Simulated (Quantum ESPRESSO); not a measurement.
# The band structure of Cu₃Au

Auricupride (Cu₃Au) (space group Pm3̄m, No. 221); a = 3.740 Å. These bands were computed with PBE in Quantum ESPRESSO (a plane-wave cutoff of 544 eV and 10 × 10 × 10 k-points). Zero is the Fermi level.

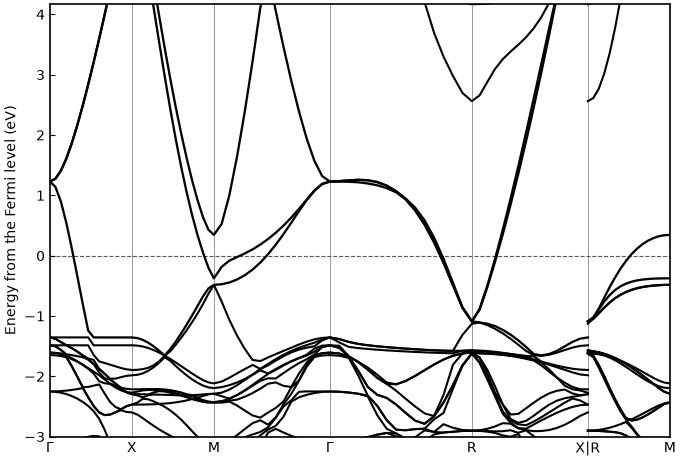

There is no gap: three bands pass through the Fermi level on the path. The lowest of them runs from −1.66 eV between X and M (about 40 % of the way from X) to 1.23 eV at Γ. Another, higher up, runs from −1.09 eV at R to 5.83 eV at X. The run leaves out spin–orbit coupling, which for Au splits and shifts bands noticeably.

Measured cost of this study's runs, whether or not they are used above (Quantum ESPRESSO's pw.x, PBE, Cu3Au, 4 atoms, cutoff 544.2 eV), all on 4 MPI ranks of Intel Xeon at 2.60GHz (Ice Lake), shared host:

| run | k-mesh | wall time |
| --- | --- | --- |
| SCF | 10×10×10 | 18 s |
| bands at fixed density | – | 25 s |

Each time is that of one step. Some steps read the files of earlier runs, which need not all be listed here.

[This study's Quantum ESPRESSO runs used version 7.5.]
